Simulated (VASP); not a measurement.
# TePt with PBEsol: from relaxation to properties, part 3 of 5

How well does PBEsol reproduce what experiment finds for TePt? The cell is relaxed first, and properties follow on it. The start is a cell from a database of measured crystal structures.

VASP 6.6.1; PBEsol; plane waves and PAW (Te, Pt).

So far. Step 3 (Single point with fields (PBEsol)): In this run the pressure is 0.02 GPa, small enough to go on. Step 4 (Band structure (PBEsol)): There is no gap at this level.

The database entry behind the starting cell differs from later determinations by our own check (c about 0.8 % long), so it need not match the best structure at ambient conditions.

### 5. Density of states (PBEsol)

Here the states are counted by energy and projected on the atoms. The mesh is finer than in the run before.

INCAR reads:

```
SYSTEM = TePt
PREC = Accurate
ENCUT = 400
EDIFF = 1E-06
NELM = 100
ISMEAR = -5
SIGMA = 0.05
LREAL = .FALSE.
ALGO = Normal
GGA = PS
NBANDS = 30
LASPH = .TRUE.
LORBIT = 11
LWAVE = .FALSE.
LCHARG = .FALSE.
KPAR = 4
NEDOS = 2001
```

POSCAR reads:

```
TePt
1.0
   -3.9543941672      0.0000000000      0.0000000000
    1.9771970836     -3.4246058054      0.0000000000
    1.9771970836      1.1415352685      6.6265692397
Te Pt
2 2
Direct
    0.1974739032      0.0987369516      0.2962108549
    0.8025260968      0.9012630484      0.7037891451
    0.7400761124      0.3700380562      0.1101141686
    0.2599238876      0.6299619438      0.8898858314
```

KPOINTS reads:

```
Automatic mesh
0
Gamma
10 10 10
0 0 0
```

The projector-augmented-wave data sets are Te and Pt (PBE family, release 64).

On the command line:

```sh
> mpirun -np 4 vasp_std
```

Log:

```text
[... set-up lines as in an earlier step ...]
 entering main loop
       N       E                     dE             d eps       ncg     rms          rms(c)
DAV:   1     0.132601816082E+03    0.13260E+03   -0.11658E+04  6960   0.763E+02
DAV:   2    -0.173522178765E+02   -0.14995E+03   -0.13918E+03  7928   0.178E+02
DAV:   3    -0.230539221847E+02   -0.57017E+01   -0.56262E+01  8452   0.331E+01
DAV:   4    -0.231193221995E+02   -0.65400E-01   -0.65386E-01  8000   0.395E+00
DAV:   5    -0.231208591042E+02   -0.15369E-02   -0.15369E-02  8230   0.584E-01    0.166E+01
DAV:   6    -0.225247061754E+02    0.59615E+00   -0.13654E+00  7950   0.842E+00    0.940E+00
DAV:   7    -0.224082779972E+02    0.11643E+00   -0.18050E-01  7442   0.410E+00    0.329E+00
DAV:   8    -0.223601342270E+02    0.48144E-01   -0.10196E-01  7914   0.244E+00    0.964E-01
DAV:   9    -0.223597605992E+02    0.37363E-03   -0.10045E-02  8072   0.477E-01    0.278E-01
DAV:  10    -0.223592523882E+02    0.50821E-03   -0.15993E-03  8024   0.232E-01    0.158E-01
DAV:  11    -0.223592009444E+02    0.51444E-04   -0.11732E-04  8064   0.498E-02    0.656E-02
DAV:  12    -0.223592000156E+02    0.92888E-06   -0.11072E-05  8094   0.189E-02    0.336E-02
DAV:  13    -0.223592007666E+02   -0.75104E-06   -0.12107E-06  6080   0.644E-03
   1 F= -.22359201E+02 E0= -.22359201E+02  d E =0.000000E+00
 -----------------------------------------------------------------------------
|                                                                             |
|           W    W    AA    RRRRR   N    N  II  N    N   GGGG   !!!           |
|           W    W   A  A   R    R  NN   N  II  NN   N  G    G  !!!           |
|           W    W  A    A  R    R  N N  N  II  N N  N  G       !!!           |
|           W WW W  AAAAAA  RRRRR   N  N N  II  N  N N  G  GGG   !            |
|           WW  WW  A    A  R   R   N   NN  II  N   NN  G    G                |
|           W    W  A    A  R    R  N    N  II  N    N   GGGG   !!!           |
|                                                                             |
|     Tetrahedron method does not include variations of the Fermi             |
|     occupations, so forces and stress will be inaccurate. We suggest        |
|     using a different smearing scheme ISMEAR = 1 or 2 for metals in         |
|     relaxations.                                                            |
|                                                                             |
 -----------------------------------------------------------------------------
```

Elapsed: 33 s, on 4 MPI ranks of Intel Xeon 6975P-C (Granite Rapids), shared host; peak memory 1.2 GiB.

From OUTCAR (step 5):

```text
   k-points           NKPTS =    116   k-points in BZ     NKDIM =    116   number of bands    NBANDS=     30

   NELECT =      32.0000    total number of electrons

 E-fermi :   8.3976

 k-point     1 :       0.0000    0.0000    0.0000
  band No.  band energies     occupation
    ...
      9       5.3699      2.00000
     10       5.3699      2.00000
     11       6.4772      2.00000
     12       6.4772      2.00000
     13       6.6950      2.00000
     14       9.0643     -0.09686
     15       9.0643      0.00000
     16       9.3105      0.00000
     17       9.6532      0.00000
     18      11.3020      0.00000
    ...

  Total        0.0631494      0.0631494      0.0037175      0.0000000      0.0000000      0.0000000
  in kB        1.1274591      1.1274591      0.0663718      0.0000000      0.0000000      0.0000000
  external PRESSURE =       0.7737634 kB  Pullay stress =       0.0000000 kB

 POSITION                                       TOTAL-FORCE (eV/Angst)
 -----------------------------------------------------------------------------------
      0.00000      0.00000      1.96286         0.000000     -0.000000     -0.041677
     -0.00000     -2.28307      4.66371        -0.000000      0.000000      0.041677
     -1.97720     -1.14154      0.72968         0.000000     -0.000000     -0.022700
      1.97720     -1.14154      5.89689         0.000000      0.000000      0.022700
 -----------------------------------------------------------------------------------
    total drift:                                0.000000      0.000000      0.000000

  FREE ENERGIE OF THE ION-ELECTRON SYSTEM (eV)
  ---------------------------------------------------
  free  energy   TOTEN  =       -22.3592007666 eV

  energy  without entropy=      -22.3592007666  energy(sigma->0) =      -22.35920077

[... 6 parts as in an earlier step ...]

[... 10 further parts left out ...]
```

With tetrahedra the forces and stress of a metal are not exact derivatives of the energy.

This step gave:

```yaml
irreducible_k_points: 116
fermi_energy: 8.398 eV
pressure: 0.07738 GPa
dos_at_the_fermi_level: 1.980 states/eV/cell
```

The density of states has structure finer than the step of the table below, so its rows give means over 1 eV, whole bins alone (the curve runs from -12.0 to 4.71 eV). Peaks (eV: height): total -5.0: 7.18, -2.5: 8.11, -2.0: 8.12, -1.8: 8.2; Pt d -2.4: 6.16, -2.3: 4.86, -1.9: 6.32, -1.8: 6.12; Te p -6.4: 0.850, -5.2: 1.12, -4.7: 0.706, -4.3: 0.694; Pt p -4.0: 0.307, -1.7: 0.251, -0.9: 0.289, -0.3: 0.257; Pt s -6.4: 1.21, -1.6: 0.265, 3.3: 0.259.

States under -12.0 eV and over 4.7 eV are left out. Density of states against energy, zero at the Fermi level; means over each step; values in states/eV/cell:

| energy (eV) | total | Pt d | Te p | Pt p | Pt s | Te s | Te d |
| --- | --- | --- | --- | --- | --- | --- | --- |
| -11 | 0.743 | 0.0547 | 0.00378 | 0.0195 | 0.0138 | 0.476 | 1.5e-4 |
| -10 | 0 | 0 | 0 | 0 | 0 | 0 | 0 |
| -9 | 0 | 0 | 0 | 0 | 0 | 0 | 0 |
| -8 | 0 | 0 | 0 | 0 | 0 | 0 | 0 |
| -7 | 0.463 | 0.0565 | 0.0917 | 0.0138 | 0.123 | 0.00842 | 0.00151 |
| -6 | 3.44 | 1.13 | 0.645 | 0.0713 | 0.484 | 0.0593 | 0.0132 |
| -5 | 4.92 | 2.87 | 0.707 | 0.128 | 0.159 | 0.0442 | 0.0295 |
| -4 | 4.95 | 3.03 | 0.582 | 0.201 | 0.132 | 0.0516 | 0.0338 |
| -3 | 4.24 | 2.89 | 0.405 | 0.137 | 0.0658 | 0.0371 | 0.0295 |
| -2 | 6.40 | 4.71 | 0.429 | 0.167 | 0.148 | 0.0601 | 0.0481 |
| -1 | 2.56 | 1.07 | 0.534 | 0.248 | 0.0568 | 0.0372 | 0.0170 |
| 0 | 1.91 | 0.552 | 0.558 | 0.220 | 0.0260 | 0.0284 | 0.0160 |
| 1 | 1.24 | 0.406 | 0.363 | 0.0974 | 0.0182 | 0.0272 | 0.0134 |
| 2 | 2.09 | 0.826 | 0.521 | 0.0723 | 0.0752 | 0.0406 | 0.0402 |
| 3 | 1.50 | 0.352 | 0.321 | 0.0957 | 0.197 | 0.0343 | 0.0518 |
| 4 | 0.854 | 0.154 | 0.137 | 0.0594 | 0.151 | 0.0231 | 0.0518 |

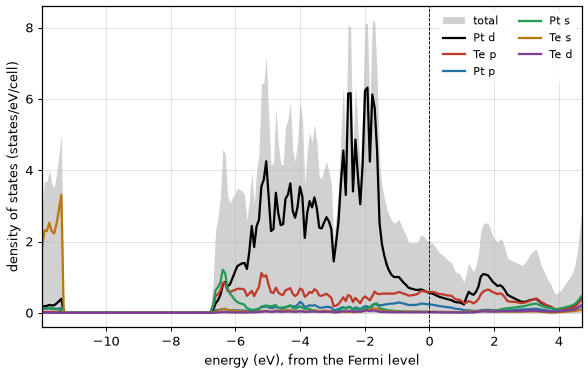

Density of states against energy.

The finer mesh and the other smearing move the Fermi level by +0.03 eV from the 7×7×7 run, a small shift, which tests the Fermi level alone. Of the states within 0.3 eV of the Fermi level, the largest shares in the PAW spheres are Te p 29 %, Pt d 28 % and Pt p 12 %. The rest lies in smaller channels or between the spheres.

### 6. Volume scan with PBEsol, volume scale 0.94

An equation of state needs energies on both sides of the minimum, all on one mesh and cutoff.

INCAR reads:

```
SYSTEM = TePt
PREC = Accurate
ENCUT = 400
EDIFF = 1E-06
NELM = 100
ISMEAR = 0
SIGMA = 0.05
LREAL = .FALSE.
ALGO = Normal
GGA = PS
NBANDS = 22
LASPH = .TRUE.
LORBIT = 11
LWAVE = .FALSE.
LCHARG = .FALSE.
KPAR = 4
ISIF = 2
```

POSCAR reads:

```
TePt
1.0
   -3.8736695946      0.0000000000      0.0000000000
    1.9368347973     -3.3546962748      0.0000000000
    1.9368347973      1.1182320916      6.4912951757
Te Pt
2 2
Direct
    0.1974739032      0.0987369516      0.2962108549
    0.8025260968      0.9012630484      0.7037891451
    0.7400761124      0.3700380562      0.1101141686
    0.2599238876      0.6299619438      0.8898858314
```

KPOINTS reads:

```
Automatic mesh
0
Gamma
7 7 7
0 0 0
```

On the command line:

```sh
> mpirun -np 4 vasp_std
```

Log:

```text
[... set-up lines as in an earlier step ...]
 entering main loop
       N       E                     dE             d eps       ncg     rms          rms(c)
DAV:   1     0.144503347974E+03    0.14450E+03   -0.12236E+04  1936   0.105E+03
DAV:   2    -0.165943200916E+02   -0.16110E+03   -0.14997E+03  2358   0.220E+02
DAV:   3    -0.228812961149E+02   -0.62870E+01   -0.61537E+01  2334   0.436E+01
DAV:   4    -0.229662564580E+02   -0.84960E-01   -0.84927E-01  2356   0.567E+00
DAV:   5    -0.229675952783E+02   -0.13388E-02   -0.13386E-02  2380   0.670E-01    0.190E+01
DAV:   6    -0.223719007198E+02    0.59569E+00   -0.17891E+00  2128   0.112E+01    0.107E+01
DAV:   7    -0.222513907808E+02    0.12051E+00   -0.39143E-01  2038   0.540E+00    0.316E+00
DAV:   8    -0.222086202341E+02    0.42771E-01   -0.11696E-01  2068   0.305E+00    0.107E+00
DAV:   9    -0.222079531303E+02    0.66710E-03   -0.14290E-02  2284   0.740E-01    0.365E-01
DAV:  10    -0.222074465581E+02    0.50657E-03   -0.28223E-03  2194   0.375E-01    0.142E-01
DAV:  11    -0.222074223786E+02    0.24179E-04   -0.12768E-04  2286   0.730E-02    0.597E-02
DAV:  12    -0.222074155112E+02    0.68674E-05   -0.22490E-05  2254   0.374E-02    0.448E-02
DAV:  13    -0.222074131614E+02    0.23498E-05   -0.60761E-06  2230   0.181E-02    0.106E-02
DAV:  14    -0.222074128108E+02    0.35064E-06   -0.88509E-07  1202   0.611E-03
   1 F= -.22207413E+02 E0= -.22206340E+02  d E =-.214614E-02
```

Wall time 14 s (4 MPI ranks); peak memory 0.85 GiB.

From OUTCAR (step 6):

```text
   ENCUT  =  400.0 eV  29.40 Ry    5.42 a.u.   6.32  6.32 11.20*2*pi/ulx,y,z

   NELECT =      32.0000    total number of electrons

 E-fermi :   9.3405

 k-point     1 :       0.0000    0.0000    0.0000
  band No.  band energies     occupation
    ...
      9       6.0827      2.00000
     10       6.0827      2.00000
     11       7.2435      2.00000
     12       7.2435      2.00000
     13       7.5202      2.00000
     14      10.0952      0.00000
     15      10.0952      0.00000
     16      10.5010      0.00000
     17      10.7938      0.00000
     18      12.5518      0.00000
    ...

  Total        5.5866426      5.5866426      4.2081527      0.0000000     -0.0000000     -0.0000000
  in kB      106.1095156    106.1095156     79.9272607      0.0000000     -0.0000000     -0.0000000
  external PRESSURE =      97.3820973 kB  Pullay stress =       0.0000000 kB

 POSITION                                       TOTAL-FORCE (eV/Angst)
 -----------------------------------------------------------------------------------
      0.00000      0.00000      1.92279         0.000000     -0.000000      0.830828
     -0.00000     -2.23646      4.56850        -0.000000      0.000000     -0.830828
     -1.93683     -1.11823      0.71478         0.000000     -0.000000      0.006446
      1.93683     -1.11823      5.77651         0.000000      0.000000     -0.006446
 -----------------------------------------------------------------------------------
    total drift:                                0.000000      0.000000      0.000000

  FREE ENERGIE OF THE ION-ELECTRON SYSTEM (eV)
  ---------------------------------------------------
  free  energy   TOTEN  =       -22.2074128108 eV

  energy  without entropy=      -22.2052666703  energy(sigma->0) =      -22.20633974

[... 3 parts as in an earlier step ...]

[... 13 further parts left out ...]
```

The scan keeps the cell's shape and the fractional positions fixed.

Numbers from this step:

```
SCF cycles              : 14
bands                   : 22
irreducible k-points    : 44
free energy (TOTEN)     : -22.21 eV
energy at zero smearing : -22.21 eV
Fermi energy            : 9.341 eV
pressure                : 9.738 GPa
```

Force by atom:

| atom | x (eV/Å) | y (eV/Å) | z (eV/Å) | size |
| --- | --- | --- | --- | --- |
| Te1 | 0.000 | 0.000 | 0.831 | 0.831 |
| Te2 | 0.000 | 0.000 | -0.831 | 0.831 |
| Pt3 | 0.000 | 0.000 | 0.006 | 0.006 |
| Pt4 | 0.000 | 0.000 | -0.006 | 0.006 |

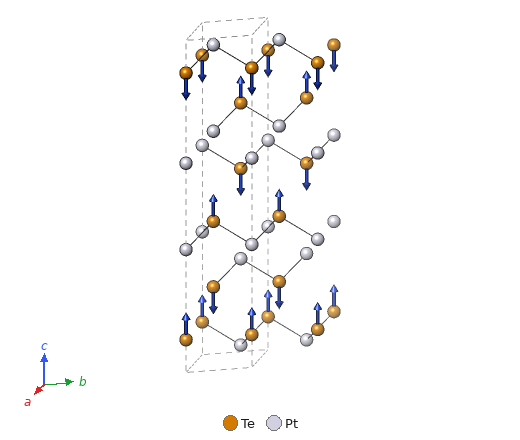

Force as arrows, the longest 0.831 eV/Å. Bonds to atoms that aren't drawn are left out. 1×2×1 conventional cells are drawn. Some periodic images of atoms are drawn too.

The pressure here is 9.74 GPa.

### 7. Volume scan with PBEsol, volume scale 0.96

INCAR is that of step 6.

POSCAR reads:

```
TePt
1.0
   -3.9009498567      0.0000000000      0.0000000000
    1.9504749284     -3.3783216748      0.0000000000
    1.9504749284      1.1261072250      6.5370100281
Te Pt
2 2
Direct
    0.1974739032      0.0987369516      0.2962108549
    0.8025260968      0.9012630484      0.7037891451
    0.7400761124      0.3700380562      0.1101141686
    0.2599238876      0.6299619438      0.8898858314
```

KPOINTS is that of step 6.

On the command line:

```sh
> mpirun -np 4 vasp_std
```

Log:

```text
[... set-up lines as in an earlier step ...]
 entering main loop
       N       E                     dE             d eps       ncg     rms          rms(c)
DAV:   1     0.143584297537E+03    0.14358E+03   -0.12276E+04  1936   0.104E+03
DAV:   2    -0.167339415609E+02   -0.16032E+03   -0.14942E+03  2322   0.220E+02
DAV:   3    -0.229701902253E+02   -0.62362E+01   -0.61109E+01  2324   0.431E+01
DAV:   4    -0.230559389016E+02   -0.85749E-01   -0.85708E-01  2418   0.569E+00
DAV:   5    -0.230571875324E+02   -0.12486E-02   -0.12485E-02  2386   0.634E-01    0.181E+01
DAV:   6    -0.224606692063E+02    0.59652E+00   -0.18476E+00  2110   0.113E+01    0.102E+01
DAV:   7    -0.223412021066E+02    0.11947E+00   -0.39762E-01  2050   0.548E+00    0.317E+00
DAV:   8    -0.222973790984E+02    0.43823E-01   -0.12262E-01  2074   0.308E+00    0.110E+00
DAV:   9    -0.222967660931E+02    0.61301E-03   -0.14079E-02  2266   0.731E-01    0.392E-01
DAV:  10    -0.222962237679E+02    0.54233E-03   -0.30008E-03  2182   0.384E-01    0.128E-01
DAV:  11    -0.222961956897E+02    0.28078E-04   -0.14481E-04  2300   0.755E-02    0.552E-02
DAV:  12    -0.222961914672E+02    0.42225E-05   -0.19878E-05  2266   0.340E-02    0.425E-02
DAV:  13    -0.222961895413E+02    0.19260E-05   -0.45241E-06  2218   0.158E-02    0.121E-02
DAV:  14    -0.222961891592E+02    0.38203E-06   -0.88096E-07  1154   0.620E-03
   1 F= -.22296189E+02 E0= -.22295044E+02  d E =-.228947E-02
```

Wall time 15 s (4 MPI ranks); peak memory 0.84 GiB; 41 s of CPU time.

Parts of OUTCAR (step 7):

```text
   ENCUT  =  400.0 eV  29.40 Ry    5.42 a.u.   6.36  6.36 11.28*2*pi/ulx,y,z

   NELECT =      32.0000    total number of electrons

 E-fermi :   9.0032

 k-point     1 :       0.0000    0.0000    0.0000
  band No.  band energies     occupation
    ...
      9       5.8342      2.00000
     10       5.8342      2.00000
     11       6.9768      2.00000
     12       6.9768      2.00000
     13       7.2337      2.00000
     14       9.7372      0.00000
     15       9.7372      0.00000
     16      10.0853      0.00000
     17      10.3960      0.00000
     18      12.1176      0.00000
    ...

  Total        3.5716964      3.5716964      2.6886848     -0.0000000      0.0000000      0.0000000
  in kB       66.4254653     66.4254653     50.0034488     -0.0000000      0.0000000      0.0000000
  external PRESSURE =      60.9514598 kB  Pullay stress =       0.0000000 kB

 POSITION                                       TOTAL-FORCE (eV/Angst)
 -----------------------------------------------------------------------------------
      0.00000      0.00000      1.93633         0.000000      0.000000      0.530204
     -0.00000     -2.25221      4.60068        -0.000000     -0.000000     -0.530204
     -1.95047     -1.12611      0.71982         0.000000      0.000000      0.001755
      1.95047     -1.12611      5.81719        -0.000000     -0.000000     -0.001755
 -----------------------------------------------------------------------------------
    total drift:                                0.000000      0.000000      0.000000

  FREE ENERGIE OF THE ION-ELECTRON SYSTEM (eV)
  ---------------------------------------------------
  free  energy   TOTEN  =       -22.2961891592 eV

  energy  without entropy=      -22.2938996931  energy(sigma->0) =      -22.29504443

[... 3 parts as in an earlier step ...]

[... 13 further parts left out ...]
```

Numbers from this step:

```yaml
free_energy_toten: -22.30 eV
energy_at_zero_smearing: -22.30 eV
fermi_energy: 9.003 eV
pressure: 6.095 GPa
```

Force by atom:

| atom | x (eV/Å) | y (eV/Å) | z (eV/Å) | size |
| --- | --- | --- | --- | --- |
| Te1 | 0.000 | 0.000 | 0.530 | 0.530 |
| Te2 | 0.000 | 0.000 | -0.530 | 0.530 |
| Pt3 | 0.000 | 0.000 | 0.002 | 0.002 |
| Pt4 | 0.000 | 0.000 | -0.002 | 0.002 |

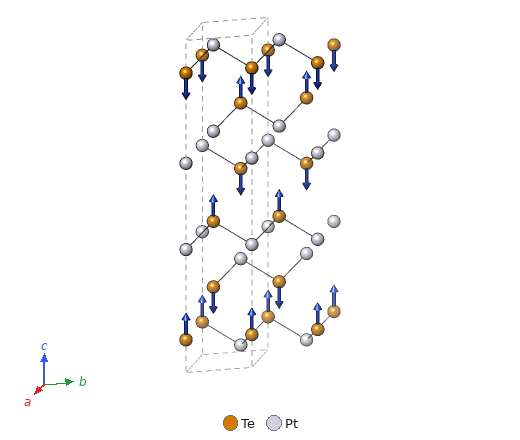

Force as arrows, the longest 0.530 eV/Å. Bonds to atoms that aren't drawn are left out. 1×2×1 conventional cells are drawn. Some periodic images of atoms are drawn too.

The pressure falls from 9.74 to 6.10 GPa.

### 8. Volume scan with PBEsol, volume scale 0.98

INCAR is that of step 7.

POSCAR reads:

```
TePt
1.0
   -3.9278538094      0.0000000000      0.0000000000
    1.9639269047     -3.4016211813      0.0000000000
    1.9639269047      1.1338737271      6.5820942806
Te Pt
2 2
Direct
    0.1974739032      0.0987369516      0.2962108549
    0.8025260968      0.9012630484      0.7037891451
    0.7400761124      0.3700380562      0.1101141686
    0.2599238876      0.6299619438      0.8898858314
```

KPOINTS is that of step 7.

On the command line:

```sh
> mpirun -np 4 vasp_std
```

Log:

```text
[... set-up lines as in an earlier step ...]
 entering main loop
       N       E                     dE             d eps       ncg     rms          rms(c)
DAV:   1     0.141761323841E+03    0.14176E+03   -0.12166E+04  1936   0.104E+03
DAV:   2    -0.166339461488E+02   -0.15840E+03   -0.14695E+03  2300   0.217E+02
DAV:   3    -0.230166888496E+02   -0.63827E+01   -0.62527E+01  2320   0.436E+01
DAV:   4    -0.231069663506E+02   -0.90278E-01   -0.90233E-01  2374   0.583E+00
[...]
DAV:  12    -0.223465798596E+02    0.18984E-05   -0.18494E-05  2308   0.315E-02    0.394E-02
DAV:  13    -0.223465783802E+02    0.14794E-05   -0.31096E-06  1824   0.135E-02    0.128E-02
DAV:  14    -0.223465779699E+02    0.41037E-06   -0.10330E-06  1184   0.665E-03
   1 F= -.22346578E+02 E0= -.22345360E+02  d E =-.243508E-02
```

Wall time 15 s (4 MPI ranks); peak memory 0.84 GiB; 40 s of CPU time.

OUTCAR, selected parts (step 8):

```text
  Total        1.7201705      1.7201705      1.2901470      0.0000000     -0.0000000      0.0000000
  in kB       31.3383921     31.3383921     23.5041430      0.0000000     -0.0000000      0.0000000
  external PRESSURE =      28.7269757 kB  Pullay stress =       0.0000000 kB

 POSITION                                       TOTAL-FORCE (eV/Angst)
 -----------------------------------------------------------------------------------
      0.00000      0.00000      1.94969        -0.000000     -0.000000      0.256413
     -0.00000     -2.26775      4.63241        -0.000000      0.000000     -0.256413
     -1.96393     -1.13387      0.72478         0.000000      0.000000     -0.001313
      1.96393     -1.13387      5.85731         0.000000     -0.000000      0.001313
 -----------------------------------------------------------------------------------
    total drift:                                0.000000      0.000000      0.000000

  FREE ENERGIE OF THE ION-ELECTRON SYSTEM (eV)
  ---------------------------------------------------
  free  energy   TOTEN  =       -22.3465779699 eV

  energy  without entropy=      -22.3441428891  energy(sigma->0) =      -22.34536043

[... 1 part as in an earlier step ...]

[... 2 further parts left out ...]
[key lines of the parts left out:]
E-fermi :   8.6798
```

The pressure falls from 6.10 to 2.87 GPa.

The run ends at a pressure of 2.87 GPa, with forces up to 0.26 eV/Å.

[end of part 3 of 5]

[Lines on the potential files, build, host, timing and source positions are cut from VASP's logs without a mark.]

[Logs are printed without paths, hosts, clocks, repeated set-up lines and the standing remarks that a program may print on its own settings, such as how far it seeks lower states.]

[Hosts, paths, dates, database ids (printed as entryN), source tags and the programs' standing remarks are cut or masked in the printed files.]

[A measured line is paired with the nearest computed mode of its activity, which favours agreement.]

[In band tables of VASP the shares of atoms and orbitals are scaled to a sum of 1 inside the atoms' spheres.]
